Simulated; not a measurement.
**The cluster Si₆W+: the relaxed shape and its frontier levels**

What does the cluster Si₆W+ look like as a doublet, and where do its frontier electrons sit?

Method: UKS PBE0-D4/def2-TZVP; program: unnamed code, Gaussian basis.

The runs, in order: a search for the lowest solution at PBE-D4/def2-SVP; a single point at PBE0-D4/def2-TZVP.

2 further runs of the same task are left out: 2 set aside as unsound or not needed.

## Step 1: The structure

The doublet was relaxed beforehand with PBE-D4/def2-SVP. At that level it is the lowest of the isomers that a small search found.

7 atoms, charge 1, spin multiplicity 2.

Atoms are counted from 1 here; the program's logs count them from 0.

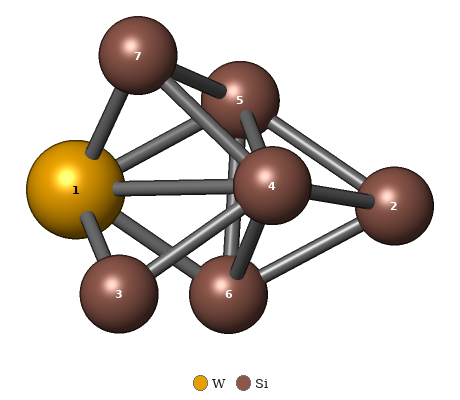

The structure; tungsten amber, silicon brown; atoms are numbered from 1 in the order of the file.

Coordinates:

```xyz
7

W    -0.17875   -0.02944   -1.80464
Si    0.37784   -1.36710    2.04044
Si   -1.80647    1.18962   -0.54048
Si   -0.06950    0.81142    1.11033
Si    1.43251   -0.85408   -0.11022
Si   -1.02143   -1.35033    0.04280
Si    1.26581    1.59990   -0.73823
```

W takes a core potential in the def2 sets. No spin-orbit coupling is included. The ion is computed in the gas phase, without counter-ions or solvent.

Bonds by kind at the end (by distance):

```tsv
bond	count	shortest (Å)	longest (Å)
Si–Si	9	2.411	2.592
Si–W	5	2.395	3.036
```

## Step 2: Searching for the lowest solution, PBE-D4/def2-SVP

start.molden holds the orbitals of an earlier run on this state, given as this run's starting guess.

in.yaml reads:

```yaml
crystal:
  periodic: [false, false, false]
  atoms:
    - {symbol: W, position_ang: [-0.178753, -0.029439, -1.804643]}
    - {symbol: Si, position_ang: [0.377840, -1.367097, 2.040444]}
    - {symbol: Si, position_ang: [-1.806468, 1.189623, -0.540483]}
    - {symbol: Si, position_ang: [-0.069496, 0.811418, 1.110330]}
    - {symbol: Si, position_ang: [1.432511, -0.854075, -0.110218]}
    - {symbol: Si, position_ang: [-1.021434, -1.350326, 0.042801]}
    - {symbol: Si, position_ang: [1.265810, 1.599896, -0.738231]}
basis:
  gaussian: {orbitals: def2-SVP, initial_orbitals: start.molden}
total_charge: 1
magnetization: {spin_polarized: true, initial_magnetization: 1}
hamiltonian: {xc: pbe, dispersion: d4}
output: {orbitals: {seedname: orbitals}}
```

Command:

```bash
dft run in.yaml --threads 4 --pin off --events-out ev --progress --plain --max-ram 4787MiB
```

Output:

```text
Functional definition: PBE
  name "PBE"
  cite "Perdew, Burke & Ernzerhof, Phys. Rev. Lett. 77, 3865 (1996) doi:10.1103/PhysRevLett.77.3865"
  parent pbe
  parameter kappa = 0.804
  parameter beta = 0.06672455060314922
  exchange = pbe_x(kappa = kappa, mu = beta*pi^2/3)
  correlation = pbe_c(beta = beta)
1483 factors; their error is unknown
mean field evaluation 1: about -48945.0718 eV, gradient 8.7e2 eV
mean field evaluation 2: about -48970.9818 eV, gradient 5.0e1 eV
mean field evaluation 4: about -49016.7728 eV, gradient 2.2e1 eV
mean field evaluation 8: about -49045.7688 eV, gradient 2.1e0 eV
mean field evaluation 16: about -49015.7042 eV, gradient 7.6e1 eV
mean field evaluation 32: about -49045.7788 eV, gradient 3.7e-3 eV
mean field evaluation 64: about -49042.1515 eV, gradient 1.4e1 eV
mean field evaluation 96: about -49044.7386 eV, gradient 2.3e0 eV
mean field -49045.77876493 eV, -1802.3991251881 hartree, gradient 1.6e-5 eV, S^2 0.761638; 7 other end points of the search recorded, 0 dependent functions left out
reference -49045.77880451 eV, -1802.3991266427 hartree; 49, 48 occupied and 91, 92 virtual orbitals, 1483 factors
Total energy: -49046.47236426 eV, -1802.4246144934 hartree
```

It took 18 s on 4 threads of Arm Neoverse V2, shared host.

Report: HOMO -9.30 eV, LUMO -8.62 eV (over both spins); ⟨S²⟩ 0.762 (pure: 0.75).

## Step 3: Single point, PBE0-D4/def2-TZVP

Edit in.yaml of step 2 so:

```diff
@@ -11,6 +11,7 @@
 basis:
-  gaussian: {orbitals: def2-SVP, initial_orbitals: start.molden}
+  gaussian: {orbitals: def2-TZVP, initial_orbitals: start.molden}
 total_charge: 1
 magnetization: {spin_polarized: true, initial_magnetization: 1}
-hamiltonian: {xc: pbe, dispersion: d4}
+hamiltonian: {xc: pbe0, dispersion: d4}
+scf: {omitted_lower_state_checks: [starts]}
 output: {orbitals: {seedname: orbitals}}
```

The command is unchanged.

Output:

```text
Functional definition: PBE0
  name "PBE0"
  cite "Adamo & Barone, J. Chem. Phys. 110, 6158 (1999) doi:10.1063/1.478522"
  cite "Perdew, Burke & Ernzerhof, Phys. Rev. Lett. 77, 3865 (1996) doi:10.1103/PhysRevLett.77.3865"
  parent pbe
  parameter a = 0.25
  parameter kappa = 0.804
  parameter beta = 0.06672455060314922
  exchange = (1 - a)*pbe_x(kappa = kappa, mu = beta*pi^2/3) + a*exact_x
  correlation = pbe_c(beta = beta)
these checks for a lower state are left out or cut short: starts
2008 factors; their error is unknown
mean field evaluation 1: about -49060.7649 eV, gradient 1.1e2 eV
mean field evaluation 2: about -49064.2161 eV, gradient 4.8e0 eV
mean field evaluation 4: about -49064.5886 eV, gradient 2.7e-1 eV
mean field evaluation 8: about -49064.5914 eV, gradient 3.0e-5 eV
mean field -49064.59137440 eV, -1803.0904758348 hartree, gradient 3.0e-5 eV, S^2 0.782804; 0 other end points of the search recorded, 0 dependent functions left out
reference -49064.59140322 eV, -1803.0904768937 hartree; 49, 48 occupied and 213, 214 virtual orbitals, 2008 factors
Total energy: -49065.18722622 eV, -1803.1123729853 hartree
Checks for a lower state left out: starts
```

Wall time 26 s (4 threads of Arm Neoverse V2, shared host); peak memory 1.3 GiB.

Report: HOMO -10.00 eV, LUMO -7.62 eV (over both spins); ⟨S²⟩ 0.783 (pure: 0.75).

Mulliken charges, from this run's orbitals:

```tsv
atom	value (e)
W1	0.52
Si2	0.13
Si3	0.07
Si4	0.13
Si5	0.04
Si6	0.05
Si7	0.05
```

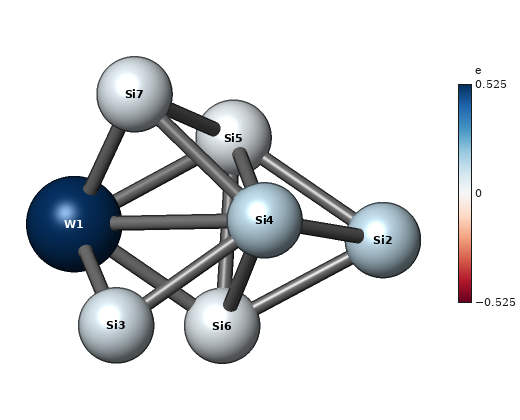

Mulliken charges, from this run's orbitals, as colours on the atoms.

Mulliken spin populations:

```tsv
atom	value (e)
W1	0.92
Si2	0.09
Si3	-0.07
Si4	0.05
Si5	0.09
Si6	0.00
Si7	-0.09
```

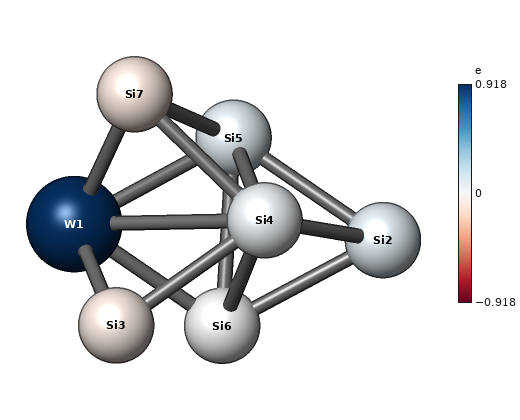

Mulliken spin populations, as colours on the atoms.

Largest Mayer bond orders: W1–Si3 1.36; W1–Si7 1.25; W1–Si6 1.14; W1–Si5 1.04; Si2–Si4 0.77; Si2–Si6 0.74; Si2–Si5 0.73; Si4–Si7 0.73; Si3–Si4 0.72; Si5–Si7 0.53.

## Step 4: Summary of results

| quantity | value |
| --- | --- |
| point group | C1 |
| near neighbours of the metal | Si 2.39, Si 3.04, Si 2.48, Si 2.42, Si 2.42 Å |
| HOMO, LUMO at PBE0-D4/def2-TZVP (over both spins) | -10.00, -7.62 eV |
| ⟨S²⟩ | 0.783 |
| charge on the metal (Mulliken, PBE0-D4/def2-TZVP) | +0.52 e |
| spin on the metal (Mulliken) | 0.92 |

The metal has 5 near neighbours by the distance rule, from 2.39 to 3.04 Å. Of 1 unpaired electron, 0.92 sit on the metal by Mulliken's count. No usable vibrations, so a minimum isn't proven. Whether this spin is the lowest isn't tested here. The point group is read from a loosely relaxed geometry; soft torsions can leave it below the true symmetry.
